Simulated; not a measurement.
## Phonons of ZnS (Wurtzite-2H, P6_3mc) against volume

Aim: how do the optical modes of ZnS (Wurtzite-2H, P6_3mc) move with volume?

Calculated with an electronic-structure code; DFT LDA, scalar-relativistic, plane waves, PAW; PAW set soft_1.

The database entry behind the starting cell differs from later determinations by our own check (about 0.4 % short), so it need not match the best structure at ambient conditions.

### Step 1. Starting point

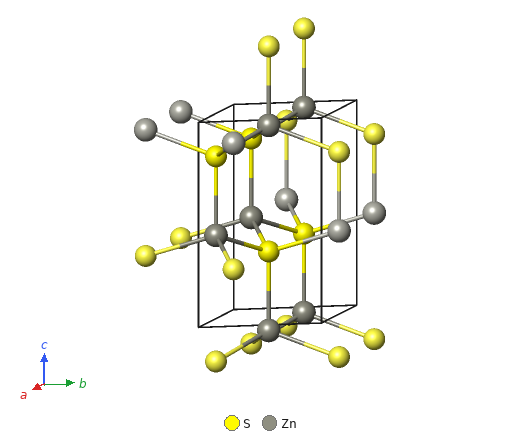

The starting structure, seen slightly off an axis (sulfur yellow, zinc grey). 2×1×1 cells are drawn. Some periodic images of atoms are drawn too.

### Step 2. Bringing the structure to rest

Harmonic phonons are second derivatives at a point where the forces vanish, and they are wanted at zero stress, so atoms and cell are relaxed first.

input.yaml reads:

```yaml
crystal:
  lattice:
    - [3.811, 0.0, 0.0]
    - [-1.9055, 3.3004228138, 0.0]
    - [0.0, 0.0, 6.234]
  atoms:
    - { symbol: S, position: [0.33333333, 0.66666667, 0.385] }
    - { symbol: S, position: [0.66666667, 0.33333333, 0.885] }
    - { symbol: Zn, position: [0.33333333, 0.66666667, 0.0] }
    - { symbol: Zn, position: [0.66666667, 0.33333333, 0.5] }
kpoints:
  mp_grid: { grid: [9, 9, 6] }
hamiltonian:
  xc: lda
  pseudopotentials: { kind: paw, paw: { folder: soft_1 }, xc_functional: pbe }
scf:
  occupations: { method: gaussian, width: 0.02 }
output:
  forces: true
  stress: true
  eigenvalues: true
relax:
  adjacent_minimum: "off"
  f_tol: 0.005
  max_steps: 80
  cell: { stress_tol: 0.05 }
```

Run with:

```
dft run input.yaml --threads 8 --pin off --max-ram 16384MiB --backend cpu --events-out ev --progress --plain --runs-dir out
```

Numbers of over 12 decimals in the logs are rounded to 6 here.

Output:

```text
Engine: dft, aarch64-unknown-linux-gnu
Pseudopotentials: kind: paw
Pseudopotential: S, paw, valence charge 6, recommended cutoff 420 eV (normal), soft_1/S.paw
Pseudopotential: Zn, paw, valence charge 12, recommended cutoff 420 eV (normal), soft_1/Zn.paw
Functional definition: SPW92
  exchange = slater_x
  correlation = pw_c
Crystal: 4 atoms, lattice volume = 78.411 Å³
Basis set: ecut = 420 eV, 1521 PW (Γ)
Bands: 22, of which v1, the nominal top of the filled ones, is band 18 counted from 1 (17 counted from 0)
Symmetry: 12 space group operations
Space group: P63mc (ITA 186), of the structure as read, at distance tolerance 4.3e-5 Å
k-points: 48 of 486 (time reversal used)
Non-local potential: S, projectors of the file, l = 0: 2, l = 1: 2, l = 2: 1
Non-local potential: Zn, projectors of the file, l = 0: 2, l = 1: 2, l = 2: 3, l = 3: 1
PAW form: soft (Blöchl's): semilocal exchange-correlation on the pseudo side does not see the compensation charge
PAW frozen core: S, regenerated for the run's functional, and the local potential with it (the file was generated under x = pbe(κ = 0.804, μ = 0.219515), c = pbe(β = 0.066725))
PAW frozen core: Zn, regenerated for the run's functional, and the local potential with it (the file was generated under x = pbe(κ = 0.804, μ = 0.219515), c = pbe(β = 0.066725))
PAW one-centre angular grid: S, 110 points (default); XC on 64 Gauss nodes
PAW one-centre angular grid: Zn, 590 points (default); XC on 64 Gauss nodes
Initial density: superposition of atomic densities (chi_scale 0.1, normalization cell, long waves kept (reshape's long-wave potential 0.00 eV rms))
Initial wavefunctions: pseudopotential atomic-orbital guess
Functional: x = slater, c = lda
SCF iter   1: F=—  HF=-8235.005271 eV  |F-HF|=—  |Δ(HF+E_count)|=         —  Δρ=3.80e-2  dr2=6.73e-1  ethr=3.10e-3  ⟨swp⟩=7.0  Hψ=6051  notcnv=0
preconditioner: auto → Resta (q_TF=auto, 2.396 Å⁻¹)  ε∞=6.3  [insulator: Δε(μ)=2.204 eV  Ē_g=10.967 eV  σ=0.020 eV  W_gap=1.00  n_scr=22 (ndim 8)  ℏωp=25.2 eV  f_vac=0.007  D(μ)=0.00/eV (n_scr^D=0)  ε∞_Penn≈6.3]
SCF iter   2: F=—  HF=-8234.844527 eV  |F-HF|=—  |Δ(HF+E_count)|=   1.61e-1  Δρ=1.50e-2  dr2=1.39e-1  ethr=1.87e-3  ⟨swp⟩=2.0  Hψ=2383  notcnv=0
SCF iter   3: F=—  HF=-8234.811117 eV  |F-HF|=—  |Δ(HF+E_count)|=   3.34e-2  Δρ=9.54e-3  dr2=4.93e-2  ethr=3.86e-4  ⟨swp⟩=2.1  Hψ=2022  notcnv=0
SCF iter   4: F=—  HF=-8234.798177 eV  |F-HF|=—  |Δ(HF+E_count)|=   1.29e-2  Δρ=2.92e-3  dr2=4.28e-3  ethr=1.37e-4  ⟨swp⟩=2.0  Hψ=2402  notcnv=0
SCF iter   5: F=—  HF=-8234.798376 eV  |F-HF|=—  |Δ(HF+E_count)|=   1.98e-4  Δρ=4.28e-4  dr2=1.86e-4  ethr=1.19e-5  ⟨swp⟩=2.8  Hψ=1926  notcnv=0
SCF iter   6: F=—  HF=-8234.798440 eV  |F-HF|=—  |Δ(HF+E_count)|=   6.43e-5  Δρ=2.39e-4  dr2=4.44e-5  ethr=5.16e-7  ⟨swp⟩=2.5  Hψ=1868  notcnv=0
SCF iter   7: F=—  HF=-8234.798457 eV  |F-HF|=—  |Δ(HF+E_count)|=   1.68e-5  Δρ=5.80e-5  dr2=1.16e-6  ethr=1.23e-7  ⟨swp⟩=2.4  Hψ=1935  notcnv=0
SCF iter   8: F=—  HF=-8234.798458 eV  |F-HF|=—  |Δ(HF+E_count)|=   1.54e-6  Δρ=1.78e-5  dr2=1.43e-7  ethr=3.21e-9  ⟨swp⟩=2.0  Hψ=1656  notcnv=0
SCF iter   9: F=-8234.798458 eV  HF=-8234.798458 eV  |F-HF|=7.31e-10  |Δ(HF+E_count)|=   1.58e-8  Δρ=1.99e-6  dr2=2.61e-9  ethr=2.78e-10  ⟨swp⟩=5.4  Hψ=4683  notcnv=0
SCF 1 converged in 9 iterations: F = -8234.798458 eV  dr2 = 2.61e-9
  greatest PAW one-centre occupation: 0.984 electrons in one spin orbital (limit 2), on the Zn atom at site 3 (counted from 0), in its partial waves of l = 2
relax step   1: F+E_penalty+E_count = -8234.79845828 eV  Δ(F+E_penalty+E_count) = +0.000e0 eV  max|allowed force component| = 2.941e-1 eV/Å  Δτ_max = 0.0000 Å  P = -3.905 GPa  Ω = 78.411 Å³  (9 SCF iters, dr2 threshold 1.00e-7 eV, accepted)
Crystal: 4 atoms, lattice volume = 75.960 Å³
Basis set: ecut = 420 eV, 1509 PW (Γ)
Initial density: handed on by an earlier stage of this run
Initial wavefunctions: those handed on with the density
iter 1 solved again at ethr=6.02e-6 eV; its pass at ethr=3.10e-3 eV (dr2=2.17e-3 eV) is discarded
SCF iter   1: F=—  HF=-8234.854990 eV  |F-HF|=—  |Δ(HF+E_count)|=         —  Δρ=1.77e-3  dr2=2.05e-3  ethr=6.02e-6  ⟨swp⟩=2.0  Hψ=7258  notcnv=0
preconditioner: auto → Resta (q_TF=auto, 2.409 Å⁻¹)  ε∞=6.7  [insulator: Δε(μ)=2.133 eV  Ē_g=10.732 eV  σ=0.020 eV  W_gap=1.00  n_scr=22 (ndim 8)  ℏωp=25.6 eV  f_vac=0.026  D(μ)=0.00/eV (n_scr^D=0)  ε∞_Penn≈6.7]
SCF iter   2: F=—  HF=-8234.854481 eV  |F-HF|=—  |Δ(HF+E_count)|=   5.10e-4  Δρ=9.20e-4  dr2=6.59e-4  ethr=5.69e-6  ⟨swp⟩=2.0  Hψ=1839  notcnv=0
SCF iter   3: F=—  HF=-8234.854362 eV  |F-HF|=—  |Δ(HF+E_count)|=   1.19e-4  Δρ=6.35e-4  dr2=1.59e-4  ethr=1.83e-6  ⟨swp⟩=2.0  Hψ=1804  notcnv=0
SCF iter   4: F=—  HF=-8234.854286 eV  |F-HF|=—  |Δ(HF+E_count)|=   7.61e-5  Δρ=1.36e-4  dr2=2.08e-5  ethr=4.43e-7  ⟨swp⟩=2.0  Hψ=1797  notcnv=0
SCF iter   5: F=—  HF=-8234.854286 eV  |F-HF|=—  |Δ(HF+E_count)|=   5.03e-7  Δρ=4.80e-5  dr2=1.33e-6  ethr=5.78e-8  ⟨swp⟩=2.9  Hψ=2062  notcnv=0
SCF iter   6: F=-8234.854286 eV  HF=-8234.854286 eV  |F-HF|=1.46e-8  |Δ(HF+E_count)|=   5.84e-7  Δρ=8.11e-6  dr2=4.88e-8  ethr=1.11e-9  ⟨swp⟩=6.2  Hψ=5467  notcnv=0
SCF 2 converged in 6 iterations: F = -8234.854286 eV  dr2 = 4.88e-8
relax step   2: F+E_penalty+E_count = -8234.85428617 eV  Δ(F+E_penalty+E_count) = -5.583e-2 eV  max|allowed force component| = 2.289e-1 eV/Å  Δτ_max = 0.0119 Å  P = -1.669 GPa  Ω = 75.960 Å³  energy of the carried Pulay correction = +8.772e-4 eV  (6 SCF iters, dr2 threshold 4.00e-7 eV, accepted)
Crystal: 4 atoms, lattice volume = 73.921 Å³
Basis set: ecut = 420 eV, 1449 PW (Γ)
iter 1 solved again at ethr=7.66e-6 eV; its pass at ethr=3.10e-3 eV (dr2=2.76e-3 eV) is discarded
SCF iter   1: F=—  HF=-8234.874208 eV  |F-HF|=—  |Δ(HF+E_count)|=         —  Δρ=2.33e-3  dr2=2.73e-3  ethr=7.66e-6  ⟨swp⟩=2.0  Hψ=7289  notcnv=0
preconditioner: auto → Resta (q_TF=auto, 2.420 Å⁻¹)  ε∞=6.7  [insulator: Δε(μ)=2.229 eV  Ē_g=10.862 eV  σ=0.020 eV  W_gap=1.00  n_scr=22 (ndim 8)  ℏωp=25.9 eV  f_vac=0.022  D(μ)=0.00/eV (n_scr^D=0)  ε∞_Penn≈6.7]
SCF iter   2: F=—  HF=-8234.873481 eV  |F-HF|=—  |Δ(HF+E_count)|=   7.27e-4  Δρ=1.24e-3  dr2=8.41e-4  ethr=7.58e-6  ⟨swp⟩=2.0  Hψ=1829  notcnv=0
SCF iter   3: F=—  HF=-8234.873311 eV  |F-HF|=—  |Δ(HF+E_count)|=   1.70e-4  Δρ=7.42e-4  dr2=1.93e-4  ethr=2.34e-6  ⟨swp⟩=2.0  Hψ=1853  notcnv=0
SCF iter   4: F=—  HF=-8234.873211 eV  |F-HF|=—  |Δ(HF+E_count)|=   9.99e-5  Δρ=1.40e-4  dr2=2.04e-5  ethr=5.35e-7  ⟨swp⟩=2.0  Hψ=1811  notcnv=0
SCF iter   5: F=—  HF=-8234.873210 eV  |F-HF|=—  |Δ(HF+E_count)|=   1.10e-6  Δρ=4.47e-5  dr2=1.35e-6  ethr=5.68e-8  ⟨swp⟩=2.8  Hψ=2086  notcnv=0
SCF iter   6: F=-8234.873210 eV  HF=-8234.873210 eV  |F-HF|=1.24e-8  |Δ(HF+E_count)|=   3.80e-7  Δρ=8.53e-6  dr2=5.08e-8  ethr=1.11e-9  ⟨swp⟩=6.2  Hψ=5522  notcnv=0
SCF 3 converged in 6 iterations: F = -8234.873210 eV  dr2 = 5.08e-8
  greatest PAW one-centre occupation: 0.983 electrons in one spin orbital (limit 2), on the Zn atom at site 3 (counted from 0), in its partial waves of l = 2
relax step   3: F+E_penalty+E_count = -8234.87321024 eV  Δ(F+E_penalty+E_count) = -1.892e-2 eV  max|allowed force component| = 7.858e-3 eV/Å  Δτ_max = 0.0208 Å  P = +0.499 GPa  Ω = 73.921 Å³  energy of the carried Pulay correction = +1.628e-3 eV  (6 SCF iters, dr2 threshold 4.00e-7 eV, accepted)
[...]
relax step   4: F+E_penalty+E_count = -8234.87383022 eV  Δ(F+E_penalty+E_count) = -6.200e-4 eV  max|allowed force component| = 2.517e-3 eV/Å  Δτ_max = 0.0028 Å  P = -0.020 GPa  Ω = 74.353 Å³  energy of the carried Pulay correction = +1.467e-3 eV  (5 SCF iters, dr2 threshold 4.00e-7 eV, accepted)
[...]
relax step   5: F+E_penalty+E_count = -8234.87384756 eV  Δ(F+E_penalty+E_count) = -1.733e-5 eV  max|allowed force component| = 1.932e-4 eV/Å  Δτ_max = 0.0006 Å  P = -0.001 GPa  Ω = 74.339 Å³  energy of the carried Pulay correction = +1.473e-3 eV  (4 SCF iters, dr2 threshold 1.03e-8 eV, accepted)
Initial wavefunctions: pseudopotential atomic-orbital guess (no wavefunctions were taken with the density)
iter 1 solved again at ethr=1.09e-7 eV; its pass at ethr=3.10e-3 eV (dr2=3.94e-5 eV) is discarded
SCF iter   1: F=—  HF=-8234.872374 eV  |F-HF|=—  |Δ(HF+E_count)|=         —  Δρ=1.04e-4  dr2=2.09e-6  ethr=1.09e-7  ⟨swp⟩=4.2  Hψ=9752  notcnv=0
preconditioner: auto → Resta (q_TF=auto, 2.418 Å⁻¹)  ε∞=6.7  [insulator: Δε(μ)=2.186 eV  Ē_g=10.836 eV  σ=0.020 eV  W_gap=1.00  n_scr=22 (ndim 8)  ℏωp=25.8 eV  f_vac=0.025  D(μ)=0.00/eV (n_scr^D=0)  ε∞_Penn≈6.7]
SCF iter   2: F=—  HF=-8234.872373 eV  |F-HF|=—  |Δ(HF+E_count)|=   1.05e-6  Δρ=1.39e-4  dr2=6.36e-6  ethr=5.81e-9  ⟨swp⟩=2.0  Hψ=1826  notcnv=0
SCF iter   3: F=—  HF=-8234.872373 eV  |F-HF|=—  |Δ(HF+E_count)|=   4.84e-7  Δρ=1.62e-5  dr2=4.76e-8  ethr=5.81e-9  ⟨swp⟩=2.0  Hψ=1824  notcnv=0
SCF iter   4: F=—  HF=-8234.872372 eV  |F-HF|=—  |Δ(HF+E_count)|=   5.23e-7  Δρ=8.16e-6  dr2=1.30e-8  ethr=1.32e-10  ⟨swp⟩=2.9  Hψ=2114  notcnv=0
SCF iter   5: F=—  HF=-8234.872372 eV  |F-HF|=—  |Δ(HF+E_count)|=   4.04e-8  Δρ=7.89e-7  dr2=1.41e-10  ethr=3.62e-11  ⟨swp⟩=2.2  Hψ=2046  notcnv=0
SCF iter   6: F=-8234.872372 eV  HF=-8234.872372 eV  |F-HF|=1.82e-12  |Δ(HF+E_count)|=  1.89e-10  Δρ=1.23e-7  dr2=1.27e-11  ethr=1.00e-12  ⟨swp⟩=5.3  Hψ=4648  notcnv=0
SCF 6 converged in 6 iterations: F = -8234.872372 eV  dr2 = 1.27e-11
relax step   6: F+E_penalty+E_count = -8234.87237209 eV  Δ(F+E_penalty+E_count) = +1.475e-3 eV  max|allowed force component| = 1.772e-4 eV/Å  Δτ_max = 0.0000 Å  P = -0.002 GPa  Ω = 74.339 Å³  stress off target by 2.70e-3 GPa  SCF on the basis re-selected at this cell (its energy is not comparable with the rows above)  (6 SCF iters)
basis re-selected at this cell: Δ(F+E_penalty+E_count) = +1.475e-3 eV, ΔP = -0.002 GPa vs the last step (what re-selecting the basis moved, of the pressure what is left beyond the Pulay correction that the steps carried, after the strain that the cell walked since its last selection, with what the two solves' SCF thresholds leave and, on support functions, any second-order correction that the steps lacked; it is no measure of the basis error at this ecutwfc). The dense FFT grid was sized anew with the basis: this SCF ran on 25×25×45 points, the steps before it on 27×27×45, so part of this shift can come from that change (see relax.cell in the input reference). [rest of the remark cut]
SCF converged after 6 iterations
Free energy (F): -8234.872372 eV
Harris-Foulkes:  -8234.872372 eV  (|F-HF|=1.82e-12)
Internal energy: -8234.872372 eV  (E = F + TS)
E sigma→0 (E₀):  -8234.872372 eV
Fermi energy:    7.407245 eV
--- Per-component energies (eV) ---
  E_band       = 16.816113
  E_kinetic    = 511.731466
  E_local      = -4472.801992  (includes V_loc(G=0)·N_el)
  E_nonlocal   = 1714.966483
  E_hartree    = 1699.563022
  E_xc         = -333.683986
  E_vxc        = -271.446824  (∫ρ·V_xc dr)
  E_paw        = -4803.901963  (= ΣΔE_a)
  E_vpaw       = -864.758586  (= ΣTr[D̂ρ^β])
  E_aug_tail   = -0.000505  (compensation charges beyond the density's cutoff)
  E_ewald      = -2554.165579
  E_core_change = 3.420682  (= ΣΔE_core)
  E_smearing   = -0.000000  (= −TS)
  E_closure    = 0.000000  (closes the sum)
  Σ components = -8234.872372   (vs F -8234.872372, Δ=0.00e0)
--- Forces (eV/Å), atoms counted from 1 ---
  atom   1  S     -0.00000000     0.00000000     0.00017727
  atom   2  S     -0.00000000    -0.00000000     0.00017727
  atom   3  Zn    -0.00000000     0.00000000    -0.00017707
  atom   4  Zn     0.00000000    -0.00000000    -0.00017707
  max |Σ_I F_I| component: 4.07e-7 eV/Å
--- Stress (GPa, compression-positive) ---
       -0.002697       0.000000       0.000000
        0.000000      -0.002697      -0.000000
        0.000000      -0.000000      -0.001974
  P = ⅓ Tr σ = -0.0025 GPa (-0.025 kbar)
--- Band table (eV; the first three rows and the last of 48) ---
  k-point 0: bands = [... 14 lower, 5.3241, 6.2108, 6.3142, 6.3142, 8.5001, 9.3041, 12.4038, 12.4038]
  k-point 1: bands = [... 14 lower, 5.3845, 5.5858, 6.2409, 6.2409, 9.0348, 9.3752, 12.4458, 12.4458]
  k-point 2: bands = [... 14 lower, 5.5533, 5.5533, 6.0464, 6.0464, 9.5737, 9.7264, 12.3811, 12.5964]
  k-point 47: bands = [... 14 lower, 2.9298, 2.9298, 4.8034, 4.8034, 10.6710, 10.6710, 12.3980, 12.3980]
--- Relaxed structure (5 steps of the walk, 5 accepted, 1 SCFs on fresh bases) ---
  F+E_penalty+E_count = -8234.87237209 eV   max|allowed force component| = 1.772e-4 eV/Å   (the final SCF, on the basis selected at the relaxed cell)
  cell:  # Å, volume = 74.3388 Å³
    - [3.738158, 0.0, 0]
    - [-1.869079, 3.237340, 0]
    - [0, 0.0, 6.142845]
  atoms:
    - { symbol: S, position: [0.333333, 0.666667, 0.379407] }
    - { symbol: S, position: [0.666667, 0.333333, 0.879407] }
    - { symbol: Zn, position: [0.333333, 0.666667, 0.00559274] }
    - { symbol: Zn, position: [0.666667, 0.333333, 0.505593] }
```

It took 9.7 s on 8 threads of Arm Neoverse V1, shared host; peak memory 0.53 GiB; 70 s of CPU time.

The steps of the relaxation:

```tsv
step	energy less that of the first step (eV)	largest force component (eV/Å)	pressure (GPa)	volume (Å³)
1	0.0000	0.2941	-3.91	78.41
2	-0.0558	0.2289	-1.67	75.96
3	-0.0748	0.0079	0.50	73.92
4	-0.0754	0.0025	-0.02	74.35
5	-0.0754	0.0002	0.00	74.34
6*	-0.0739	0.0002	0.00	74.34
```

Relaxation steps marked * repeat the geometry before them on a plane-wave basis chosen anew for their cell, so energy and pressure can jump there.

The run keeps the 12 symmetry operations that it works with, so distortions that break them were not tested.

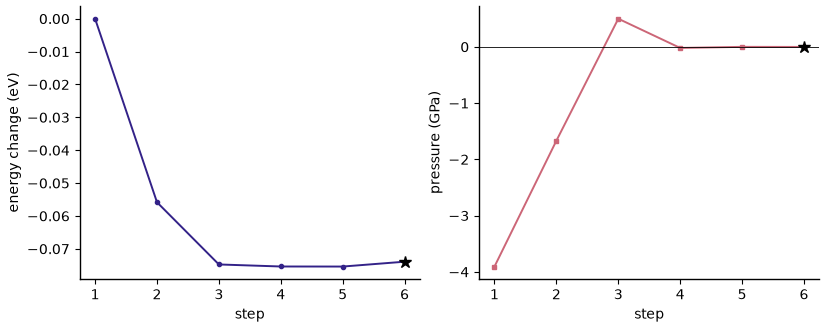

Energy and pressure along the relaxation. Stars mark steps on a basis chosen anew.

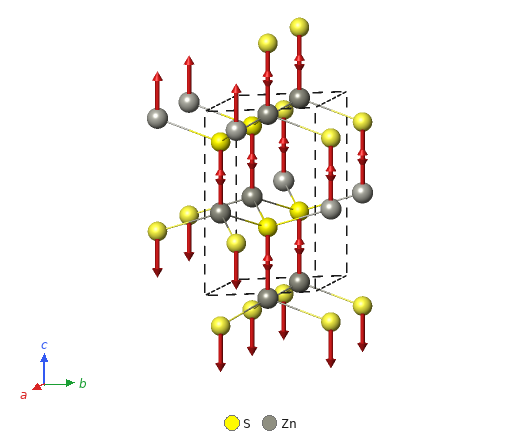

Displacements in the relaxation, exaggerated, measured against the changing cell; the longest in the cell stands for 0.03 Å. 2×1×1 cells are drawn. Some periodic images of atoms are drawn too.

```tsv
conventional cell, symmetrised	before	after	change
a (Å)	3.811	3.738	-1.9 %
b (Å)	3.811	3.738	-1.9 %
c (Å)	6.234	6.143	-1.5 %
volume (Å³/atom)	19.60	18.58	-5.2 %
```

The atoms that moved most (Å, as changes of fractional coordinates times the final cell):

```tsv
atom	dx	dy	dz	length
S2	0.000	0.000	-0.034	0.034
Zn3	0.000	0.000	0.034	0.034
Zn4	0.000	0.000	0.034	0.034
S1	0.000	0.000	-0.034	0.034
```

The relaxed structure:

```xyz
4
Lattice="3.7382 0.0000 0.0000 -1.8691 3.2373 0.0000 0.0000 0.0000 6.1428" Properties=species:S:1:pos:R:3 pbc="T T T"
S     0.0000    2.1582    2.3306
S     1.8691    1.0791    5.4021
Zn    0.0000    2.1582    0.0344
Zn    1.8691    1.0791    3.1058
```

Numbers from this step:

```yaml
pressure: -0.002456 GPa
gap_on_the_k_mesh: 2.186 eV
volume_per_atom: 18.58 Å³
```

In this step the volume went from 19.60 to 18.58 Å³/atom.

### Step 3. Tight relaxation

A first tight relaxation and response on 9×9×6 k points, not shown, drew a warning on the mesh, so the tight relaxation is repeated on 12×12×8 points.

input.yaml, the sections that differ from step 2:

```yaml
crystal:
  lattice:
    - [3.7381578269, 0.0, 0.0]
    - [-1.8690789135, 3.2373396415, 0.0]
    - [0.0, 0.0, 6.1428450306]
  atoms:
    - { symbol: S, position: [0.3333333333, 0.6666666667, 0.3794072644] }
    - { symbol: S, position: [0.6666666667, 0.3333333333, 0.8794072644] }
    - { symbol: Zn, position: [0.3333333333, 0.6666666667, 0.0055927356] }
    - { symbol: Zn, position: [0.6666666667, 0.3333333333, 0.5055927356] }
kpoints:
  mp_grid: { grid: [12, 12, 8] }
scf:
  occupations: { method: fixed }
relax:
  adjacent_minimum: "off"
  f_tol: 0.001
  max_steps: 60
  cell: { stress_tol: 0.01 }
# hamiltonian, output: as in step 2
```

Output:

```text
[...]
Crystal: 4 atoms, lattice volume = 74.339 Å³
Basis set: ecut = 420 eV, 1449 PW (Γ)
Bands: 22, of which v1, the nominal top of the filled ones, is band 18 counted from 1 (17 counted from 0)
Symmetry: 12 space group operations
[...]
k-points: 95 of 1152 (time reversal used)
[...]
cell:  # Å, volume = 74.3388 Å³
    - [3.738158, 2.8867571423231752e-11, 0.0]
    - [-1.869079, 3.237340, 0.0]
    - [0.0, 0.0, 6.1428450306]
  atoms:
    - { symbol: S, position: [0.333333, 0.666667, 0.3794072644] }
    - { symbol: S, position: [0.666667, 0.333333, 0.879407] }
    - { symbol: Zn, position: [0.333333, 0.666667, 0.0055927356] }
    - { symbol: Zn, position: [0.666667, 0.333333, 0.5055927356] }
[key lines of the parts left out:]
SCF converged after 8 iterations
Free energy (F): -8234.872514 eV
Fermi energy:    6.314158 eV
P = ⅓ Tr σ = -0.0028 GPa (-0.028 kbar)
```

Elapsed: 7 s, on 8 threads; peak memory 0.56 GiB; 53 s of CPU time.

Little changed from the start: no atom moved by 0.005 Å and no cell edge by 0.1 %.

This step gave:

```
pressure : -0.002843 GPa
```

The largest force component left is 0.24 meV/Å and the pressure is -0.003 GPa, within the tolerances set. The cell now holds 18.58 Å³/atom.

(Continued in part 2 of 3.)

[Logs are printed without paths, hosts, clocks, repeated set-up lines and the standing remarks that a program may print on its own settings, such as how far it seeks lower states.]

[Hosts, paths, dates, database ids (printed as entryN), source tags and the programs' standing remarks are cut or masked in the printed files.]
